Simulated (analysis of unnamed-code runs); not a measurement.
# Levels of Se_In in a monolayer of InSe

Se on an In site (Se_In) in a single layer of InSe, cut from the P6̄m2 crystal, in a cell of 36 atoms before the defect (PBEsol). Dots mark filled levels, one electron each.

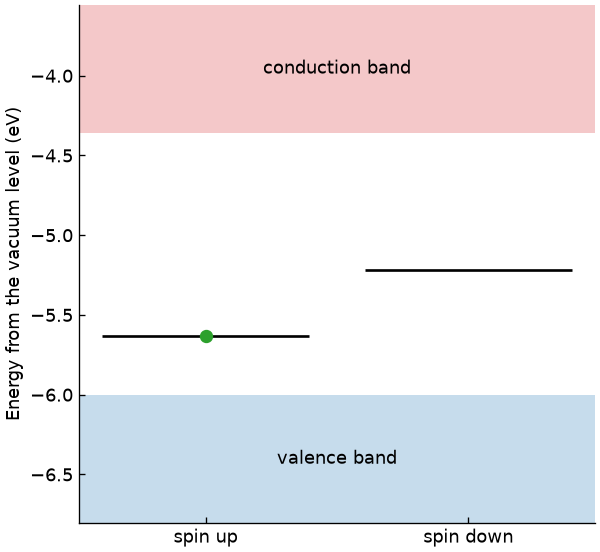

The host's gap runs from 6.00 to 4.36 eV below the vacuum, so it is 1.65 eV wide. Gaps by PBEsol fall short of measured ones as a rule, and spin–orbit coupling, left out here, shifts the band edges too. More than 0.15 eV from its edges the defect has one filled level, 0.37 eV (spin up) above the valence edge, and one empty one, 0.79 eV (spin down) above the valence edge. With a total moment of 1 μB the two spins have different levels. The neutral defect costs 3.44 eV under In-rich and 1.56 eV under Se-rich conditions. The layer was cut from the bulk crystal; whether it can stand alone isn't tested. These are one-particle levels of the neutral defect at the zone centre; they show where charge could go, not at which Fermi level the charge changes.

Unless a measurement is named, the values are calculated.

Wall times in the study that this comes from, which may hold more runs than are used here (cutoff 420 eV), all on 1 × NVIDIA GB200 (shared by up to 2 runs) with 32 threads of Arm Neoverse V2, shared host:

| run | level | formula | atoms | charge | k-mesh | runs | wall time |
| --- | --- | --- | --- | --- | --- | --- | --- |
| cell relaxation | PBEsol | InSe | 4 | 0 | 9×9×1 | 1 | 4.4 s |
| SCF | PBEsol | InSe | 36 | 0 | 1×1×1 | 1 | 1.9 s |
| SCF | PBEsol | InSe | 36 | 0 | 2×2×1 | 1 | 1.7 s |
| relaxation of atoms | PBEsol | InSe | 36 | 0 | 2×2×1 | 1 | 4.7 s |
| SCF and bands | PBEsol | InSe | 4 | 0 | 6×6×1 | 1 | 2.6 s |
| relaxation of atoms | PBEsol, spin-polarised | In17Se19 | 36 | 0 | 2×2×1 | 2 | 11 to 15 s each |
| relaxation of atoms | PBEsol | In17Se19 | 36 | +1 | 2×2×1 | 1 | 5.6 s |
| SCF and DOS | PBEsol, spin-polarised | In17Se19 | 36 | 0 | 2×2×1 | 1 | 16 s |
| SCF | PBEsol, spin-polarised | In17Se19 | 36 | 0 | 2×2×1 | 1 | 15 s |
| SCF | PBEsol | In17Se19 | 36 | +1 | 2×2×1 | 1 | 6.2 s |
